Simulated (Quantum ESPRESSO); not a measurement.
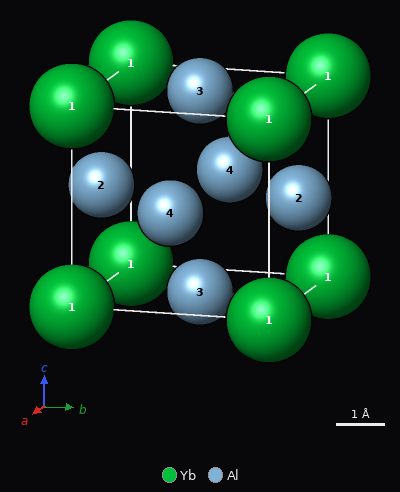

*The structure (spheres-only view of the cell of the calculation, seen slightly off an axis; atoms are numbered from 1 in the order of the input). An atom can appear more than once, as a periodic image.*

Band-structure run, with input and output: YbAl3 (part 1 of 2)

YbAl3 (Pm-3m, 4 atoms in the cell), computed with Kohn-Sham DFT of a periodic cell, PBEsol, SSSP 1.3 efficiency PBE, spin-polarised (Quantum ESPRESSO 7.5).

The structure derives from a Materials Project entry.

The input
```
&CONTROL
  calculation = 'scf'
  prefix = 'pwscf'
  outdir = './tmp'
  pseudo_dir = './pseudo'
  tprnfor = .true.
  tstress = .true.
  disk_io = 'low'
/
&SYSTEM
  ibrav = 0
  nat = 4
  ntyp = 2
  ecutwfc = 55
  ecutrho = 440
  nbnd = 27
  input_dft = 'pbesol'
  occupations = 'smearing'
  smearing = 'fd'
  degauss = 0.00367493
  nspin = 2
  starting_magnetization(1) = 0.0417
  starting_magnetization(2) = 0
/
&ELECTRONS
  conv_thr = 8d-10
  electron_maxstep = 120
  mixing_beta = 0.3
/
ATOMIC_SPECIES
Yb   173.0540 Yb.paw.z_24.atompaw.wentzcovitch.v1.2.upf
Al    26.9815 Al.pbe-n-kjpaw_psl.1.0.0.UPF
CELL_PARAMETERS angstrom
   4.2921000000    0.0000000000    0.0000000000
   0.0000000000    4.2921000000    0.0000000000
   0.0000000000    0.0000000000    4.2921000000
ATOMIC_POSITIONS crystal
Yb     0.0000000000    0.0000000000    0.0000000000
Al     0.5000000000    0.0000000000    0.5000000000
Al     0.5000000000    0.5000000000    0.0000000000
Al     0.0000000000    0.5000000000    0.5000000000
K_POINTS automatic
6 6 6 0 0 0
```

File bands.in
```
&CONTROL
  calculation = 'bands'
  prefix = 'pwscf'
  outdir = './tmp'
  pseudo_dir = './pseudo'
  disk_io = 'low'
  verbosity = 'high'
/
&SYSTEM
  ibrav = 0
  nat = 4
  ntyp = 2
  ecutwfc = 55
  ecutrho = 440
  nbnd = 27
  input_dft = 'pbesol'
  occupations = 'smearing'
  smearing = 'fd'
  degauss = 0.00367493
  nspin = 2
  starting_magnetization(1) = 0.0417
  starting_magnetization(2) = 0
/
&ELECTRONS
  conv_thr = 1d-08
  electron_maxstep = 120
  mixing_beta = 0.3
  diago_full_acc = .true.
  startingwfc = 'random'
/
ATOMIC_SPECIES
Yb   173.0540 Yb.paw.z_24.atompaw.wentzcovitch.v1.2.upf
Al    26.9815 Al.pbe-n-kjpaw_psl.1.0.0.UPF
CELL_PARAMETERS angstrom
   4.2921000000    0.0000000000    0.0000000000
   0.0000000000    4.2921000000    0.0000000000
   0.0000000000    0.0000000000    4.2921000000
ATOMIC_POSITIONS crystal
Yb     0.0000000000    0.0000000000    0.0000000000
Al     0.5000000000    0.0000000000    0.5000000000
Al     0.5000000000    0.5000000000    0.0000000000
Al     0.0000000000    0.5000000000    0.5000000000
K_POINTS crystal
60
 0.0000000000  0.0000000000  0.0000000000 1
 0.0000000000  0.0714285714  0.0000000000 1
 0.0000000000  0.1428571429  0.0000000000 1
 0.0000000000  0.2142857143  0.0000000000 1
 0.0000000000  0.2857142857  0.0000000000 1
 0.0000000000  0.3571428571  0.0000000000 1
 0.0000000000  0.4285714286  0.0000000000 1
 0.0000000000  0.5000000000  0.0000000000 1
 0.0714285714  0.5000000000  0.0000000000 1
 0.1428571429  0.5000000000  0.0000000000 1
 0.2142857143  0.5000000000  0.0000000000 1
 0.2857142857  0.5000000000  0.0000000000 1
 0.3571428571  0.5000000000  0.0000000000 1
 0.4285714286  0.5000000000  0.0000000000 1
 0.5000000000  0.5000000000  0.0000000000 1
 0.4545454545  0.4545454545  0.0000000000 1
 0.4090909091  0.4090909091  0.0000000000 1
 0.3636363636  0.3636363636  0.0000000000 1
 0.3181818182  0.3181818182  0.0000000000 1
 0.2727272727  0.2727272727  0.0000000000 1
 0.2272727273  0.2272727273  0.0000000000 1
 0.1818181818  0.1818181818  0.0000000000 1
 0.1363636364  0.1363636364  0.0000000000 1
 0.0909090909  0.0909090909  0.0000000000 1
 0.0454545455  0.0454545455  0.0000000000 1
 0.0000000000  0.0000000000  0.0000000000 1
 0.0357142857  0.0357142857  0.0357142857 1
 0.0714285714  0.0714285714  0.0714285714 1
 0.1071428571  0.1071428571  0.1071428571 1
 0.1428571429  0.1428571429  0.1428571429 1
 0.1785714286  0.1785714286  0.1785714286 1
 0.2142857143  0.2142857143  0.2142857143 1
 0.2500000000  0.2500000000  0.2500000000 1
 0.2857142857  0.2857142857  0.2857142857 1
 0.3214285714  0.3214285714  0.3214285714 1
 0.3571428571  0.3571428571  0.3571428571 1
 0.3928571429  0.3928571429  0.3928571429 1
 0.4285714286  0.4285714286  0.4285714286 1
 0.4642857143  0.4642857143  0.4642857143 1
 0.5000000000  0.5000000000  0.5000000000 1
 0.4545454545  0.5000000000  0.4545454545 1
 0.4090909091  0.5000000000  0.4090909091 1
 0.3636363636  0.5000000000  0.3636363636 1
 0.3181818182  0.5000000000  0.3181818182 1
 0.2727272727  0.5000000000  0.2727272727 1
 0.2272727273  0.5000000000  0.2272727273 1
 0.1818181818  0.5000000000  0.1818181818 1
 0.1363636364  0.5000000000  0.1363636364 1
 0.0909090909  0.5000000000  0.0909090909 1
 0.0454545455  0.5000000000  0.0454545455 1
 0.0000000000  0.5000000000  0.0000000000 1
 0.5000000000  0.5000000000  0.0000000000 1
 0.5000000000  0.5000000000  0.0625000000 1
 0.5000000000  0.5000000000  0.1250000000 1
 0.5000000000  0.5000000000  0.1875000000 1
 0.5000000000  0.5000000000  0.2500000000 1
 0.5000000000  0.5000000000  0.3125000000 1
 0.5000000000  0.5000000000  0.3750000000 1
 0.5000000000  0.5000000000  0.4375000000 1
 0.5000000000  0.5000000000  0.5000000000 1
```

Hardware: 2 threads of Arm Neoverse V2, 24 GiB of memory available, shared host.

Launched with:
```bash
OMP_NUM_THREADS=1 mpirun -n 2 pw.x -nk 2 -in pw.in > pw.out
OMP_NUM_THREADS=1 mpirun -n 2 pw.x -nk 2 -in bands.in > bands.out
```

What the program printed
```
This program is part of the open-source Quantum ESPRESSO suite
     for quantum simulation of materials; please cite
         "P. Giannozzi et al., J. Phys.:Condens. Matter 21 395502 (2009);
         "P. Giannozzi et al., J. Phys.:Condens. Matter 29 465901 (2017);
         "P. Giannozzi et al., J. Chem. Phys. 152 154105 (2020);
          URL
     in publications or presentations arising from this work. More details at

     file Yb.paw.z_24.atompaw.wentzcovitch.v1.2.upf: wavefunction(s)  6S 0P 5D 0D 4F 0F renormalized
     file Al.pbe-n-kjpaw_psl.1.0.0.UPF: wavefunction(s)  3S 3P renormalized

     IMPORTANT: XC functional enforced from input :
     Exchange-correlation= PBESOL
                           (   1   4  10   8   0   0   0)
     Any further DFT definition will be discarded
     Please, verify this is what you really want

     Message from routine setup:
     using ibrav=0 with symmetry is DISCOURAGED, use correct ibrav instead

     K-points division:     npool     =       2
     Subspace diagonalization in iterative solution of the eigenvalue problem:
     a serial algorithm will be used

     G-vector sticks info
     --------------------
     sticks:   dense  smooth     PW     G-vecs:    dense   smooth      PW
     Sum        2313    1153    341                83119    29423    4729

     Using Slab Decomposition

     bravais-lattice index     =            0
     lattice parameter (alat)  =       8.1109  a.u.
     unit-cell volume          =     533.5881 (a.u.)^3
     number of atoms/cell      =            4
     number of atomic types    =            2
     number of electrons       =        33.00
     number of Kohn-Sham states=           27
     kinetic-energy cutoff     =      55.0000  Ry
     charge density cutoff     =     440.0000  Ry
     scf convergence threshold =      8.0E-10
     mixing beta               =       0.3000
     number of iterations used =            8  plain     mixing
     Exchange-correlation= PBESOL
                           (   1   4  10   8   0   0   0)

     celldm(1)=   8.110893  celldm(2)=   0.000000  celldm(3)=   0.000000
     celldm(4)=   0.000000  celldm(5)=   0.000000  celldm(6)=   0.000000

     crystal axes: (cart. coord. in units of alat)
               a(1) = (   1.000000   0.000000   0.000000 )
               a(2) = (   0.000000   1.000000   0.000000 )
               a(3) = (   0.000000   0.000000   1.000000 )

     reciprocal axes: (cart. coord. in units 2 pi/alat)
               b(1) = (  1.000000  0.000000  0.000000 )
               b(2) = (  0.000000  1.000000  0.000000 )
               b(3) = (  0.000000  0.000000  1.000000 )

     PseudoPot. # 1 for Yb read from file:
     Yb.paw.z_24.atompaw.wentzcovitch.v1.2.upf
     Pseudo is Projector augmented-wave + core cor, Zval = 24.0
     Generated using ATOMPAW code
     Shape of augmentation charge: BESSEL
     Using radial grid of 1117 points,  8 beta functions with:
                l(1) =   0
                l(2) =   0
                l(3) =   1
                l(4) =   1
                l(5) =   2
                l(6) =   2
                l(7) =   3
                l(8) =   3
     Q(r) pseudized with 0 coefficients

     PseudoPot. # 2 for Al read from file:
     Al.pbe-n-kjpaw_psl.1.0.0.UPF
     Pseudo is Projector augmented-wave + core cor, Zval =  3.0
     Generated using "atomic" code by A. Dal Corso  v.5.1
     Shape of augmentation charge: PSQ
     Using radial grid of 1135 points,  6 beta functions with:
                l(1) =   0
                l(2) =   0
                l(3) =   1
                l(4) =   1
                l(5) =   2
                l(6) =   2
     Q(r) pseudized with 0 coefficients

     atomic species   valence    mass     pseudopotential
     Yb               24.00   173.05400     Yb( 1.00)
     Al                3.00    26.98150     Al( 1.00)

     Starting magnetic structure
     atomic species   magnetization
     Yb              0.042
     Al              0.000

     48 Sym. Ops., with inversion, found

   Cartesian axes

     site n.     atom                  positions (alat units)
         1        Yb     tau(   1) = (   0.0000000   0.0000000   0.0000000  )
         2        Al     tau(   2) = (   0.5000000   0.0000000   0.5000000  )
         3        Al     tau(   3) = (   0.5000000   0.5000000   0.0000000  )
         4        Al     tau(   4) = (   0.0000000   0.5000000   0.5000000  )

     number of k points=    20  Fermi-Dirac smearing, width (Ry)=  0.0037
                       cart. coord. in units 2pi/alat
        k(    1) = (   0.0000000   0.0000000   0.0000000), wk =   0.0046296
        k(    2) = (   0.0000000   0.0000000   0.1666667), wk =   0.0277778
        k(    3) = (   0.0000000   0.0000000   0.3333333), wk =   0.0277778
        k(    4) = (   0.0000000   0.0000000  -0.5000000), wk =   0.0138889
        k(    5) = (   0.0000000   0.1666667   0.1666667), wk =   0.0555556
        k(    6) = (   0.0000000   0.1666667   0.3333333), wk =   0.1111111
        k(    7) = (   0.0000000   0.1666667  -0.5000000), wk =   0.0555556
        k(    8) = (   0.0000000   0.3333333   0.3333333), wk =   0.0555556
        k(    9) = (   0.0000000   0.3333333  -0.5000000), wk =   0.0555556
        k(   10) = (   0.0000000  -0.5000000  -0.5000000), wk =   0.0138889
        k(   11) = (   0.1666667   0.1666667   0.1666667), wk =   0.0370370
        k(   12) = (   0.1666667   0.1666667   0.3333333), wk =   0.1111111
        k(   13) = (   0.1666667   0.1666667  -0.5000000), wk =   0.0555556
        k(   14) = (   0.1666667   0.3333333   0.3333333), wk =   0.1111111
        k(   15) = (   0.1666667   0.3333333  -0.5000000), wk =   0.1111111
        k(   16) = (   0.1666667  -0.5000000  -0.5000000), wk =   0.0277778
        k(   17) = (   0.3333333   0.3333333   0.3333333), wk =   0.0370370
        k(   18) = (   0.3333333   0.3333333  -0.5000000), wk =   0.0555556
        k(   19) = (   0.3333333  -0.5000000  -0.5000000), wk =   0.0277778
        k(   20) = (  -0.5000000  -0.5000000  -0.5000000), wk =   0.0046296

     Dense  grid:    83119 G-vectors     FFT dimensions: (  60,  60,  60)

     Smooth grid:    29423 G-vectors     FFT dimensions: (  40,  40,  40)

     Generating pointlists ...
     new r_m :   0.2917 (alat units)  2.3658 (a.u.) for type    1
     new r_m :   0.2917 (alat units)  2.3658 (a.u.) for type    2

     Initial potential from superposition of free atoms

     starting charge      32.9891, renormalised to      33.0000
     Starting wfcs are   44 randomized atomic wfcs
     Checking if some PAW data can be deallocated...

     Self-consistent Calculation

     iteration #  1     ecut=    55.00 Ry     beta= 0.30
     Davidson diagonalization with overlap
     ethr =  1.00E-02,  avg # of iterations =  4.5

     total energy              =   -1117.98878021 Ry
     estimated scf accuracy    <       0.46314297 Ry

     total magnetization       =     0.06 Bohr mag/cell
     absolute magnetization    =     0.06 Bohr mag/cell

     iteration #  2     ecut=    55.00 Ry     beta= 0.30
     Davidson diagonalization with overlap
     ethr =  1.40E-03,  avg # of iterations =  2.9

     total energy              =   -1116.65808100 Ry
     estimated scf accuracy    <      18.67174812 Ry

     total magnetization       =     3.90 Bohr mag/cell
     absolute magnetization    =     3.99 Bohr mag/cell

     iteration #  3     ecut=    55.00 Ry     beta= 0.30
     Davidson diagonalization with overlap
     ethr =  1.40E-03,  avg # of iterations =  2.0

     total energy              =   -1118.23212491 Ry
     estimated scf accuracy    <       0.28459032 Ry

     total magnetization       =     0.06 Bohr mag/cell
     absolute magnetization    =     0.06 Bohr mag/cell

     iteration #  4     ecut=    55.00 Ry     beta= 0.30
     Davidson diagonalization with overlap
     ethr =  8.62E-04,  avg # of iterations =  1.0

     total energy              =   -1118.20349989 Ry
     estimated scf accuracy    <       0.14294230 Ry

     total magnetization       =     0.05 Bohr mag/cell
     absolute magnetization    =     0.05 Bohr mag/cell

     iteration #  5     ecut=    55.00 Ry     beta= 0.30
     Davidson diagonalization with overlap
     ethr =  4.33E-04,  avg # of iterations =  1.4

     total energy              =   -1118.21669696 Ry
     estimated scf accuracy    <       0.00151976 Ry

     total magnetization       =     0.13 Bohr mag/cell
     absolute magnetization    =     0.18 Bohr mag/cell

     iteration #  6     ecut=    55.00 Ry     beta= 0.30
     Davidson diagonalization with overlap
     c_bands:  1 eigenvalues not converged
     ethr =  4.61E-06,  avg # of iterations =  8.0

     total energy              =   -1118.21760251 Ry
     estimated scf accuracy    <       0.00192583 Ry

     total magnetization       =     0.13 Bohr mag/cell
     absolute magnetization    =     0.19 Bohr mag/cell

     iteration #  7     ecut=    55.00 Ry     beta= 0.30
     Davidson diagonalization with overlap
     ethr =  4.61E-06,  avg # of iterations =  2.3

     total energy              =   -1118.21762726 Ry
     estimated scf accuracy    <       0.00534806 Ry

     total magnetization       =     0.06 Bohr mag/cell
     absolute magnetization    =     0.08 Bohr mag/cell

     iteration #  8     ecut=    55.00 Ry     beta= 0.30
     Davidson diagonalization with overlap
     ethr =  4.61E-06,  avg # of iterations =  1.0

     total energy              =   -1118.21766534 Ry
     estimated scf accuracy    <       0.00046966 Ry

     total magnetization       =     0.07 Bohr mag/cell
     absolute magnetization    =     0.10 Bohr mag/cell

     iteration #  9     ecut=    55.00 Ry     beta= 0.30
     Davidson diagonalization with overlap
     ethr =  1.42E-06,  avg # of iterations =  1.0

     total energy              =   -1118.21789063 Ry
     estimated scf accuracy    <       0.00098781 Ry

     total magnetization       =     0.10 Bohr mag/cell
     absolute magnetization    =     0.13 Bohr mag/cell

     iteration # 10     ecut=    55.00 Ry     beta= 0.30
     Davidson diagonalization with overlap
     ethr =  1.42E-06,  avg # of iterations =  1.1

     total energy              =   -1118.21799464 Ry
     estimated scf accuracy    <       0.00048935 Ry

     total magnetization       =     0.05 Bohr mag/cell
     absolute magnetization    =     0.06 Bohr mag/cell

     iteration # 11     ecut=    55.00 Ry     beta= 0.30
     Davidson diagonalization with overlap
     ethr =  1.42E-06,  avg # of iterations =  1.0

     total energy              =   -1118.21804391 Ry
     estimated scf accuracy    <       0.00007580 Ry

     total magnetization       =     0.02 Bohr mag/cell
     absolute magnetization    =     0.02 Bohr mag/cell

     iteration # 12     ecut=    55.00 Ry     beta= 0.30
     Davidson diagonalization with overlap
     ethr =  2.30E-07,  avg # of iterations =  1.6

     total energy              =   -1118.21805126 Ry
     estimated scf accuracy    <       0.00000986 Ry

     total magnetization       =     0.00 Bohr mag/cell
     absolute magnetization    =     0.01 Bohr mag/cell

     iteration # 13     ecut=    55.00 Ry     beta= 0.30
     Davidson diagonalization with overlap
     ethr =  2.99E-08,  avg # of iterations =  2.5

     total energy              =   -1118.21805365 Ry
     estimated scf accuracy    <       0.00000688 Ry

     total magnetization       =     0.01 Bohr mag/cell
     absolute magnetization    =     0.01 Bohr mag/cell

     iteration # 14     ecut=    55.00 Ry     beta= 0.30
     Davidson diagonalization with overlap
     ethr =  2.09E-08,  avg # of iterations =  1.1

     total energy              =   -1118.21805464 Ry
     estimated scf accuracy    <       0.00000139 Ry

     total magnetization       =     0.00 Bohr mag/cell
     absolute magnetization    =     0.00 Bohr mag/cell

     iteration # 15     ecut=    55.00 Ry     beta= 0.30
     Davidson diagonalization with overlap
     ethr =  4.22E-09,  avg # of iterations =  1.2

     total energy              =   -1118.21805476 Ry
     estimated scf accuracy    <       0.00000031 Ry

     total magnetization       =     0.00 Bohr mag/cell
     absolute magnetization    =     0.00 Bohr mag/cell

     iteration # 16     ecut=    55.00 Ry     beta= 0.30
     Davidson diagonalization with overlap
     ethr =  9.50E-10,  avg # of iterations =  1.4

     total energy              =   -1118.21805479 Ry
     estimated scf accuracy    <       0.00000002 Ry

     total magnetization       =     0.00 Bohr mag/cell
     absolute magnetization    =     0.00 Bohr mag/cell

     iteration # 17     ecut=    55.00 Ry     beta= 0.30
     Davidson diagonalization with overlap
     ethr =  6.27E-11,  avg # of iterations =  3.8
```
